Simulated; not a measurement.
Y2Cu: geometry relaxation

System: Y2Cu (Fm-3m, 9 atoms in the cell).
Method: DFT r2SCAN, scalar-relativistic, plane waves, PAW, no spin polarisation.

The structure derives from a Materials Project entry. It belongs to a series of runs on one base structure; here: 6 of 6 Al sites taken by Y, cell and atoms relaxed. Figures and captions count atoms from 1; the log counts them from 0 in places.

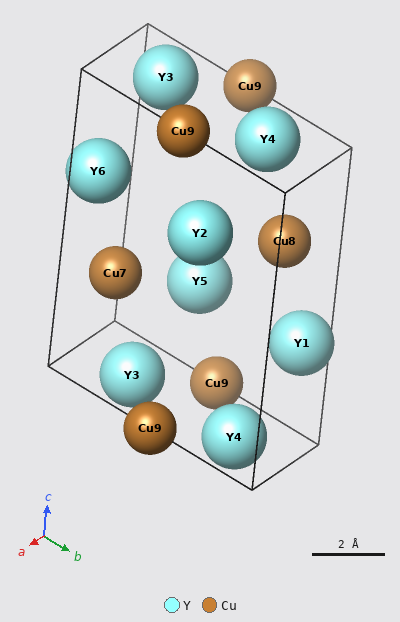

Figure 1. The structure as given in the input (spheres-only view of the cell of the calculation, seen slightly off an axis; atoms are numbered from 1 in the order of the input). An atom can appear more than once, as a periodic image.

Key numbers

| quantity | value |
| --- | --- |
| outcome | converged |
| space group (tolerance 0.01 Å) | Fm-3m (225) |
| electrons treated | 123 |
| free energy | −43051.5261 eV |
| Fermi energy | 10.100 eV |
| gap on the k-point mesh | none (metallic) |
| pressure | −0.03 GPa |
| final volume | 240.31 Å³ |
| largest force (length of the vector) at the end | 0.002 eV/Å |
| final cell | a = 4.839 Å, b = 6.843 Å, c = 8.381 Å, α = 114.09°, β = 106.78°, γ = 90.00° |
| hardware | 2 threads of Intel Xeon @ 2.50GHz (Skylake/Cascade Lake), 189 GiB of memory available, shared host |
| wall time | 6.5 min (CPU time 13 min) |
| peak memory | 2 GiB |

Input
```yaml
crystal:
  lattice:
    - [4.8386417935, 0.0, 0.0]
    - [0.0, 0.0, -6.8428728479]
    - [-2.4193208968, 7.2579626903, 3.4214364239]
  atoms:
    - { symbol: "Y", position: [0.1666666667, 0.9166666667, 0.3333333333] }
    - { symbol: "Y", position: [0.8333333333, 0.5833333333, 0.6666666667] }
    - { symbol: "Y", position: [0.5, 0.25, 0.0] }
    - { symbol: "Y", position: [0.5, 0.75, 1.0] }
    - { symbol: "Y", position: [0.1666666667, 0.4166666667, 0.3333333333] }
    - { symbol: "Y", position: [0.8333333333, 0.0833333333, 0.6666666667] }
    - { symbol: Cu, position: [0.6666666667, 0.1666666667, 0.3333333333] }
    - { symbol: Cu, position: [0.3333333333, 0.8333333333, 0.6666666667] }
    - { symbol: Cu, position: [1.0, 0.5, 0.0] }
basis:
  ecutwfc: 500
kpoints:
  mp_grid: { grid: [8, 8, 8] }
hamiltonian:
  xc: r2scan
scf:
  occupations: { method: gaussian, width: 0.1 }
output:
  forces: true
  stress: true
  eigenvalues: true
relax:
  adjacent_minimum: "off"
  f_tol: 0.015
  max_steps: 60
  cell: { stress_tol: 0.15 }
```

Command:
```bash
dft run input.yaml --threads 2 --pin off --max-ram 5120MiB --backend cpu --events-out ev --progress --plain --runs-dir out
```

Log
```
Engine: dft, x86_64-unknown-linux-gnu
Pseudopotentials: kind: paw
Pseudopotential: Y, paw, valence charge 11, recommended cutoff 500 eV (meta_gga), Y.paw
Pseudopotential: Cu, paw, valence charge 19, recommended cutoff 500 eV (meta_gga), Cu.paw
Functional definition: r2SCAN
  parameter k0 = 0.174
  parameter k1 = 0.065
  parameter a1 = 4.9479
  exchange = r2scan_x(k0 = k0, k1 = k1, a1 = a1)
  correlation = r2scan_c
Crystal: 9 atoms, lattice volume = 240.313 Å³
Basis set: ecut = 500 eV, 6155 PW (Γ), exchange–correlation on 144×200×256 points (64 copies of the dense FFT grid, shifted against one another)
Bands: 74, of which v1, the nominal top of the filled ones, is band 62 counted from 1 (61 counted from 0)
Symmetry: 24 space group operations
Space group: Fm-3m (ITA 225), of the structure as read, at distance tolerance 6.2e-5 Å
k-points: 95 of 512
Non-local potential: Y, projectors of the file, l = 0: 3, l = 1: 2, l = 2: 2, l = 3: 1
Non-local potential: Cu, projectors of the file, l = 0: 3, l = 1: 2, l = 2: 3, l = 3: 1
PAW form: soft (Blöchl's): semilocal exchange-correlation on the pseudo side does not see the compensation charge
PAW frozen core: Y, regenerated for the run's functional (the file was generated under x = pbe(κ = 0.804, μ = 0.2195149727645171), c = pbe(β = 0.06672455060314922))
PAW frozen core: Cu, regenerated for the run's functional (the file was generated under x = pbe(κ = 0.804, μ = 0.2195149727645171), c = pbe(β = 0.06672455060314922))
PAW one-centre angular grid: Y, 590 points (default); XC on 160 Gauss nodes
PAW one-centre angular grid: Cu, 590 points (default); XC on 160 Gauss nodes
Initial density: superposition of atomic densities (neutral atoms: chi_scale 0, normalization atom), corrected by the library's trained network
Initial wavefunctions: pseudopotential atomic-orbital guess
Functional: x = r2scan, c = r2scan; τ floored in thin density (d = 2e-4 eV/Å³)
SCF iter   1: F=—  HF=-43051.479911 eV  |F-HF|=—  |Δ(HF+E_count)|=         —  Δρ=2.11e-2  dr2=1.00e0  dr2_τ=2.30e-2  ethr=1.77e-3  ⟨swp⟩=5.5  Hψ=24217  notcnv=0
preconditioner: auto → Kerker (q_TF=auto, 2.440 Å⁻¹)  [metal: Δε(μ)=0.010 eV  Ē_g=4.399 eV  σ=0.100 eV  W_gap=0.05  n_scr=58 (ndim 8)  ℏωp=17.1 eV  f_vac=0.000  D(μ)=10.14/eV (n_scr^D=82)]
SCF iter   2: F=—  HF=-43051.683420 eV  |F-HF|=—  |Δ(HF+E_count)|=   2.04e-1  Δρ=2.37e-2  dr2=7.24e-1  dr2_τ=7.64e-3  ethr=8.16e-4  ⟨swp⟩=2.1  Hψ=11318  notcnv=0  defer=334
SCF iter   3: F=—  HF=-43051.541791 eV  |F-HF|=—  |Δ(HF+E_count)|=   1.42e-1  Δρ=4.12e-3  dr2=8.00e-2  dr2_τ=6.14e-4  ethr=5.89e-4  ⟨swp⟩=2.0  Hψ=9737  notcnv=0  defer=334
SCF iter   4: F=—  HF=-43051.530335 eV  |F-HF|=—  |Δ(HF+E_count)|=   1.15e-2  Δρ=6.50e-3  dr2=6.93e-2  dr2_τ=1.18e-3  ethr=6.50e-5  ⟨swp⟩=2.0  Hψ=11809  notcnv=0  defer=334
SCF iter   5: F=—  HF=-43051.525991 eV  |F-HF|=—  |Δ(HF+E_count)|=   4.34e-3  Δρ=1.37e-3  dr2=3.74e-3  dr2_τ=2.11e-5  ethr=5.63e-5  ⟨swp⟩=2.0  Hψ=8511  notcnv=0  defer=334
SCF iter   6: F=—  HF=-43051.526136 eV  |F-HF|=—  |Δ(HF+E_count)|=   1.45e-4  Δρ=9.12e-4  dr2=3.21e-3  dr2_τ=1.23e-5  ethr=3.04e-6  ⟨swp⟩=2.0  Hψ=8326  notcnv=0  defer=334
SCF iter   7: F=—  HF=-43051.525880 eV  |F-HF|=—  |Δ(HF+E_count)|=   2.56e-4  Δρ=2.20e-4  dr2=2.07e-4  dr2_τ=1.43e-6  ethr=2.61e-6  ⟨swp⟩=2.0  Hψ=9088  notcnv=0  defer=334
SCF iter   8: F=—  HF=-43051.525876 eV  |F-HF|=—  |Δ(HF+E_count)|=   3.91e-6  Δρ=4.41e-5  dr2=7.15e-6  dr2_τ=6.44e-8  ethr=1.68e-7  ⟨swp⟩=2.0  Hψ=9148  notcnv=0  defer=334
SCF iter   9: F=—  HF=-43051.526142 eV  |F-HF|=—  |Δ(HF+E_count)|=   2.67e-4  Δρ=8.56e-6  dr2=1.82e-7  dr2_τ=1.51e-9  ethr=5.82e-9  ⟨swp⟩=2.0  Hψ=9496  notcnv=0  defer=334
SCF iter  10: F=-43051.526143 eV  HF=-43051.526143 eV  |F-HF|=1.16e-8  |Δ(HF+E_count)|=   1.03e-7  Δρ=1.50e-6  dr2=1.13e-8  dr2_τ=8.89e-11  ethr=8.13e-11  ⟨swp⟩=10.3  Hψ=27161  notcnv=0
SCF 1 converged in 10 iterations: F = -43051.526143 eV  dr2 = 1.13e-8
  greatest PAW one-centre occupation: 1.000 electrons in one spin orbital (limit 2), on the Cu atom at site 8 (counted from 0), in its partial waves of l = 0
relax step   1: F+E_penalty+E_count = -43051.52614256 eV  Δ(F+E_penalty+E_count) = +0.000e0 eV  max|allowed force component| = 2.244e-3 eV/Å  Δτ_max = 0.0000 Å  P = -0.029 GPa  Ω = 240.313 Å³  (10 SCF iters, dr2 threshold 1.00e-7 eV, accepted)
Initial density: handed on by an earlier stage of this run
Initial wavefunctions: pseudopotential atomic-orbital guess (no wavefunctions were taken with the density)
iter 1 solved again at ethr=2.01e-7 eV; its pass at ethr=3.10e-3 eV (dr2=2.47e-4 eV) is discarded
SCF iter   1: F=—  HF=-43051.525876 eV  |F-HF|=—  |Δ(HF+E_count)|=         —  Δρ=1.70e-6  dr2=1.34e-8  dr2_τ=7.42e-11  ethr=2.01e-7  ⟨swp⟩=3.1  Hψ=43243  notcnv=0
eigensolver tolerance schedule: the retry pair's looser diagonalisation over-reported the residual by 18529.81 of it (diagonalisation noise at an unbounded share of the residual, at the tolerance the schedule requests for it); recorded, not acted on — ethr = c·dr2/N_el stays at c = 1.0e-1
preconditioner: auto → Kerker (q_TF=auto, 2.440 Å⁻¹)  [metal: Δε(μ)=0.006 eV  Ē_g=4.111 eV  σ=0.100 eV  W_gap=0.03  n_scr=58 (ndim 8)  ℏωp=17.1 eV  f_vac=0.000  D(μ)=10.41/eV (n_scr^D=94)]
SCF iter   2: F=—  HF=-43051.526143 eV  |F-HF|=—  |Δ(HF+E_count)|=   2.67e-4  Δρ=1.29e-6  dr2=8.15e-9  dr2_τ=5.71e-11  ethr=1.09e-11  ⟨swp⟩=3.1  Hψ=15376  notcnv=0
SCF iter   3: F=—  HF=-43051.526143 eV  |F-HF|=—  |Δ(HF+E_count)|=   1.16e-8  Δρ=4.05e-6  dr2=2.67e-8  dr2_τ=1.72e-10  ethr=6.62e-12  ⟨swp⟩=2.0  Hψ=12655  notcnv=0  recentre
SCF iter   4: F=—  HF=-43051.526143 eV  |F-HF|=—  |Δ(HF+E_count)|=   1.19e-9  Δρ=6.55e-7  dr2=1.43e-9  dr2_τ=1.59e-10  ethr=6.62e-12  ⟨swp⟩=2.0  Hψ=9496  notcnv=0
SCF iter   5: F=-43051.526143 eV  HF=-43051.526143 eV  |F-HF|=1.89e-10  |Δ(HF+E_count)|=  3.49e-10  Δρ=2.57e-7  dr2=1.48e-10  dr2_τ=3.07e-12  ethr=1.00e-12  ⟨swp⟩=6.1  Hψ=24008  notcnv=0
SCF 2 converged in 5 iterations: F = -43051.526143 eV  dr2 = 1.48e-10
relax step   2: F+E_penalty+E_count = -43051.52614256 eV  Δ(F+E_penalty+E_count) = -5.195e-9 eV  max|allowed force component| = 2.244e-3 eV/Å  Δτ_max = 0.0000 Å  P = -0.029 GPa  Ω = 240.313 Å³  stress off target by 5.28e-2 GPa  SCF on the basis re-selected at this cell (its energy is not comparable with the rows above)  (5 SCF iters)
```

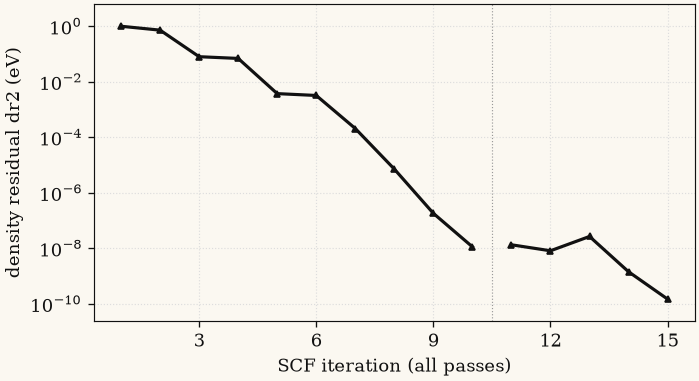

Figure 2. Convergence of the self-consistent field: density residual dr2 against the SCF iteration. The dotted lines part the SCF passes of the relaxation: geometry steps, rejected trials and re-solves on a re-selected basis. The passes take 10 and 5 iterations.

```
basis re-selected at this cell: Δ(F+E_penalty+E_count) = -5.195e-9 eV, ΔP = +0.000 GPa vs the last step (what re-selecting the basis moved, of the pressure what is left beyond the Pulay correction that the steps carried, after the strain that the cell walked since its last selection, with what the two solves' SCF thresholds leave and, on support functions, any second-order correction that the steps lacked; it is no measure of the basis error at this ecutwfc). This SCF's stress stands 5.28e-2 GPa from its target on what of the cell is left free (relax.cell.stress_tol is 1.50e-1 GPa) and its largest allowed force component is 2.24e-3 eV/Å (relax.f_tol is 1.50e-2 eV/Å): within both
SCF converged after 5 iterations
Free energy (F): -43051.526143 eV
Harris-Foulkes:  -43051.526143 eV  (|F-HF|=1.89e-10)
Internal energy: -43051.474092 eV  (E = F + TS)
E sigma→0 (E₀):  -43051.500117 eV
Entropy (-TS):   -0.052051 eV (-5.783 meV/atom)
Fermi energy:    10.099896 eV
--- Per-component energies (eV) ---
  E_band       = -2304.727687
  E_kinetic    = 2722.197298
  E_local      = -21319.334140  (includes V_loc(G=0)·N_el)
  E_nonlocal   = 1457.600752
  E_hartree    = 9085.599920
  E_xc         = -1258.047762
  E_vxc        = -1706.846812  (∫ρ·V_xc dr)
  E_paw        = -22062.415888  (= ΣΔE_a)
  E_vpaw       = -1731.077161  (= ΣTr[D̂ρ^β])
  E_aug_tail   = 0.000444  (compensation charges beyond the density's cutoff)
  E_vtau       = 101.532311  (kinetic-family band-sum trace: ∫τ·v_τ [+ j·A + Jᵃ·Aᵃ] dr)
  E_ewald      = -11675.247673
  E_core_change = -1.827045  (= ΣΔE_core)
  E_smearing   = -0.052051  (= −TS)
  E_closure    = 0.000000  (closes the sum)
  Σ components = -43051.526143   (vs F -43051.526143, Δ=0.00e0)
--- Forces (eV/Å), atoms counted from 1 ---
  atom   1  Y     -0.00000000    -0.00000000    -0.00224400
  atom   2  Y     -0.00000000    -0.00000000    -0.00224400
  atom   3  Y     -0.00000000    -0.00000000    -0.00224400
  atom   4  Y      0.00000000     0.00000000     0.00224400
  atom   5  Y     -0.00000000     0.00000000     0.00224400
  atom   6  Y     -0.00000000     0.00000000     0.00224400
  atom   7  Cu     0.00000000     0.00000000    -0.00000000
  atom   8  Cu     0.00000000     0.00000000     0.00000000
  atom   9  Cu     0.00000000     0.00000000     0.00000000
  max |Σ_I F_I| component: 6.94e-18 eV/Å
--- Stress (GPa, compression-positive) ---
       -0.027462      -0.000000      -0.000000
       -0.000000      -0.006293      -0.000000
        0.000000      -0.000000      -0.052788
  P = ⅓ Tr σ = -0.0288 GPa (-0.288 kbar)
--- Band table (eV; the first three rows and the last of 95) ---
  k-point 0: bands = ["-106.8942", "-106.8942", "-106.8942", "-62.6846", "-62.6846", "-62.6846", "-62.6841", "-62.6841", "-62.6841", "-62.6835", "-62.6835", "-62.6835", "-34.4329", "-34.3730", "-34.3730", "-34.3729", "-34.3729", "-34.3155", "-13.9877", "-13.9877", "-13.8859", "-13.8853", "-13.8850", "-13.8618", "-13.8618", "-13.8483", "-13.8483", "-13.6045", "-13.6045", "-13.5960", "-13.5960", "-13.5402", "-13.5395", "-13.5392", "-13.4749", "-13.4749", "4.1606", "6.2995", "6.2995", "6.6018", "6.6018", "6.6045", "6.6048", "6.6269", "6.6269", "6.6759", "6.6759", "6.6883", "6.6883", "6.7490", "6.7495", "6.7498", "6.7868", "6.7868", "8.7248", "8.7248", "8.8829", "8.8830", "8.8840", "8.9517", "8.9517", "10.1388", "10.1388", "10.3747", "10.3747", "10.5682", "10.5682", "11.4347", "11.4347", "11.9937", "11.9937", "12.1416", "12.1416", "13.4067"]
  k-point 1: bands = ["-106.8942", "-106.8942", "-106.8942", "-62.6846", "-62.6846", "-62.6846", "-62.6841", "-62.6841", "-62.6841", "-62.6835", "-62.6835", "-62.6835", "-34.4315", "-34.3825", "-34.3809", "-34.3649", "-34.3637", "-34.3168", "-14.0028", "-13.9704", "-13.8984", "-13.8896", "-13.8881", "-13.8793", "-13.8788", "-13.8170", "-13.7999", "-13.6540", "-13.6435", "-13.5605", "-13.5549", "-13.5478", "-13.5467", "-13.5387", "-13.4855", "-13.4658", "4.2182", "6.1030", "6.3672", "6.5556", "6.6090", "6.6113", "6.6273", "6.6325", "6.6328", "6.6821", "6.6877", "6.6921", "6.7047", "6.7432", "6.7461", "6.7469", "6.7567", "6.8132", "8.2930", "8.6225", "8.8332", "8.9152", "8.9407", "9.1683", "9.3620", "10.0349", "10.2565", "10.3482", "10.3900", "10.4074", "10.8501", "11.0874", "11.7944", "11.8681", "11.9680", "11.9928", "12.4737", "13.4173"]
  k-point 2: bands = ["-106.8942", "-106.8942", "-106.8942", "-62.6846", "-62.6846", "-62.6846", "-62.6841", "-62.6841", "-62.6841", "-62.6835", "-62.6835", "-62.6835", "-34.4275", "-34.3928", "-34.3870", "-34.3586", "-34.3537", "-34.3206", "-14.0145", "-13.9521", "-13.9253", "-13.9211", "-13.8944", "-13.8625", "-13.8600", "-13.7661", "-13.7473", "-13.7052", "-13.6941", "-13.5725", "-13.5678", "-13.5344", "-13.5258", "-13.5231", "-13.4968", "-13.4588", "4.3873", "5.7839", "6.3484", "6.5244", "6.6213", "6.6296", "6.6429", "6.6462", "6.6520", "6.6893", "6.6983", "6.6994", "6.7252", "6.7268", "6.7354", "6.7381", "6.7409", "6.8340", "7.9354", "8.4372", "8.7080", "9.0115", "9.0992", "9.5171", "9.6473", "9.9410", "10.1947", "10.4334", "10.5045", "10.5400", "10.8330", "11.0749", "11.4571", "11.8109", "12.1232", "12.3815", "12.7575", "13.1708"]
  k-point 94: bands = ["-106.8942", "-106.8942", "-106.8942", "-62.6846", "-62.6846", "-62.6846", "-62.6841", "-62.6841", "-62.6841", "-62.6835", "-62.6835", "-62.6835", "-34.3733", "-34.3733", "-34.3731", "-34.3731", "-34.3729", "-34.3728", "-13.9912", "-13.9802", "-13.8615", "-13.8615", "-13.8531", "-13.8531", "-13.7294", "-13.7294", "-13.7275", "-13.7275", "-13.7271", "-13.7271", "-13.6024", "-13.6024", "-13.5983", "-13.5983", "-13.4767", "-13.4716", "6.0939", "6.0939", "6.5113", "6.5627", "6.5632", "6.6184", "6.6363", "6.6363", "6.6513", "6.6513", "6.6939", "6.6939", "6.6988", "6.7051", "6.7051", "6.7484", "6.7484", "6.8377", "8.0587", "8.0587", "8.8915", "8.8919", "9.6268", "9.7387", "9.7387", "10.2368", "10.2368", "10.8725", "10.8725", "11.1852", "11.4229", "11.4236", "11.6008", "11.6008", "12.1266", "12.1266", "12.2704", "12.2704"]
--- Relaxed structure (1 steps of the walk, 1 accepted, 1 SCFs on fresh bases) ---
  F+E_penalty+E_count = -43051.52614256 eV   max|allowed force component| = 2.244e-3 eV/Å   (the final SCF, on the basis selected at the relaxed cell)
  cell:  # Å, volume = 240.3127 Å³
    - [4.8386417935, 1.666670844301051e-11, -2.870395539635994e-23]
    - [4.059214110851572e-23, -2.357025693271647e-11, -6.8428728479]
    - [-2.419320896775, 7.257962690303452, 3.421436423925]
  atoms:
    - { symbol: Y, position: [0.16666666666666666, 0.9166666666666667, 0.3333333333333333] }
    - { symbol: Y, position: [0.8333333333333333, 0.5833333333333334, 0.6666666666666667] }
    - { symbol: Y, position: [0.5, 0.25, 1.0097419586828951e-28] }
    - { symbol: Y, position: [0.49999999999999994, 0.75, 1.0] }
    - { symbol: Y, position: [0.16666666666666666, 0.41666666666666663, 0.3333333333333333] }
    - { symbol: Y, position: [0.8333333333333333, 0.08333333333333337, 0.6666666666666666] }
    - { symbol: Cu, position: [0.6666666666666666, 0.16666666666666669, 0.3333333333333333] }
    - { symbol: Cu, position: [0.3333333333333333, 0.8333333333333333, 0.6666666666666666] }
    - { symbol: Cu, position: [1.0, 0.5, 2.0194839173657902e-28] }
```

Trajectory as extended XYZ (Å, eV, eV/Å), 2 frames, from step=1 to step=2
```
9
Lattice="4.8386 0.0000 0.0000 0.0000 0.0000 -6.8429 -2.4193 7.2580 3.4214" Properties=species:S:1:pos:R:3:forces:R:3 step=1 energy=-43051.52614 pressure_GPa=-0.03
Y     0.0000    2.4193   -5.1322    0.0000   0.0000  -0.0022
Y     2.4193    4.8386   -1.7107    0.0000   0.0000  -0.0022
Y     2.4193    0.0000   -1.7107    0.0000   0.0000  -0.0022
Y     0.0000    7.2580   -1.7107    0.0000   0.0000   0.0022
Y     0.0000    2.4193   -1.7107    0.0000   0.0000   0.0022
Y     2.4193    4.8386    1.7107    0.0000   0.0000   0.0022
Cu    2.4193    2.4193    0.0000    0.0000   0.0000   0.0000
Cu    0.0000    4.8386   -3.4214    0.0000   0.0000   0.0000
Cu    4.8386    0.0000   -3.4214    0.0000   0.0000   0.0000
9
Lattice="4.8386 0.0000 0.0000 0.0000 0.0000 -6.8429 -2.4193 7.2580 3.4214" Properties=species:S:1:pos:R:3:forces:R:3 step=2 energy=-43051.52614 pressure_GPa=-0.03
Y     0.0000    2.4193   -5.1322    0.0000   0.0000  -0.0022
Y     2.4193    4.8386   -1.7107    0.0000   0.0000  -0.0022
Y     2.4193    0.0000   -1.7107    0.0000   0.0000  -0.0022
Y     0.0000    7.2580   -1.7107    0.0000   0.0000   0.0022
Y     0.0000    2.4193   -1.7107    0.0000   0.0000   0.0022
Y     2.4193    4.8386    1.7107    0.0000   0.0000   0.0022
Cu    2.4193    2.4193    0.0000    0.0000   0.0000   0.0000
Cu    0.0000    4.8386   -3.4214    0.0000   0.0000   0.0000
Cu    4.8386    0.0000   -3.4214    0.0000   0.0000   0.0000
```

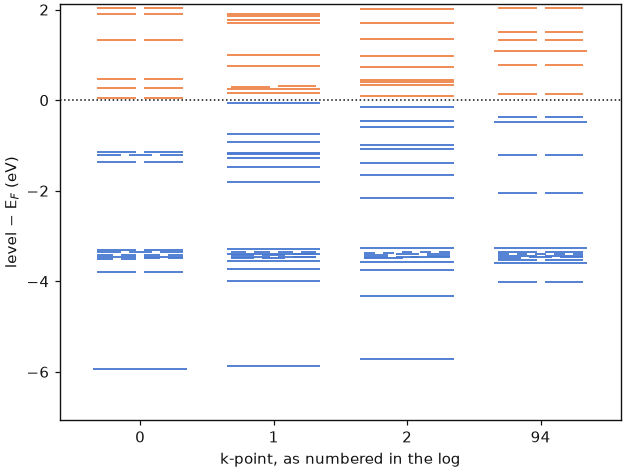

Figure 3. Kohn–Sham levels near the Fermi level (dotted) at the few k-points that the log prints; levels within 0.02 eV of each other stand side by side. The system is metallic on the full mesh.
